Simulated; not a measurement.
# Relaxation around an H interstitial in SiC

An H interstitial in SiC, a crystal with space group P6₃mc: charge state −1, in a supercell of 109 atoms. The atoms were relaxed with r²SCAN.

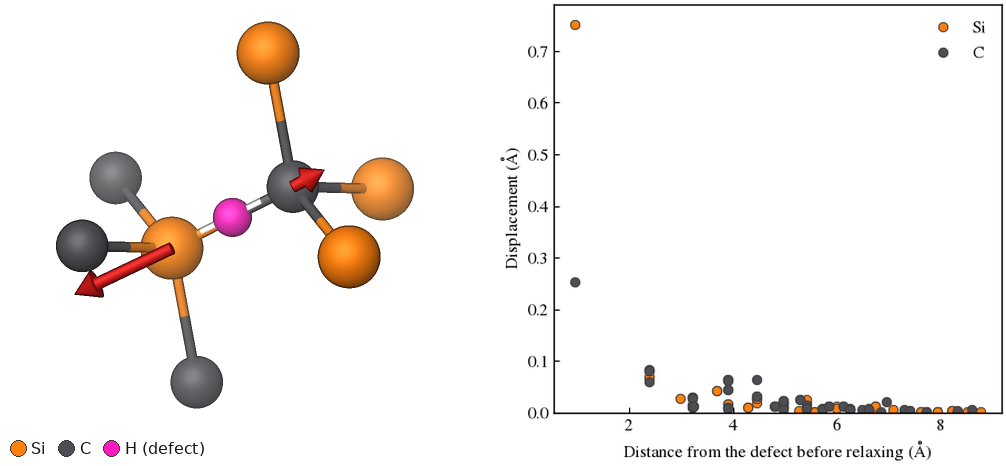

Left: the surroundings of the defect before relaxing, with arrows 2 times as long as the displacements. Right: how far each other atom moves.

The nearest neighbours of the H atom are one C and one Si. Their distance from it grows from 0.94 to 1.45 Å on average. They don't all do so alike: afterwards they lie between 1.08 and 1.81 Å away. H itself leaves the site's centre by 0.13 Å. The largest displacement of another atom is 0.75 Å; beyond 4.6 Å, half the shortest distance between a defect and its periodic image, no atom moves by more than 0.03 Å.

Cost of the run (relaxation of atoms, r2SCAN, Si54HC54, 109 atoms, charge -1, k-mesh 1×1×1, cutoff 500 eV): 2.9 min of wall time on 8 threads of Arm Neoverse V1, shared host.
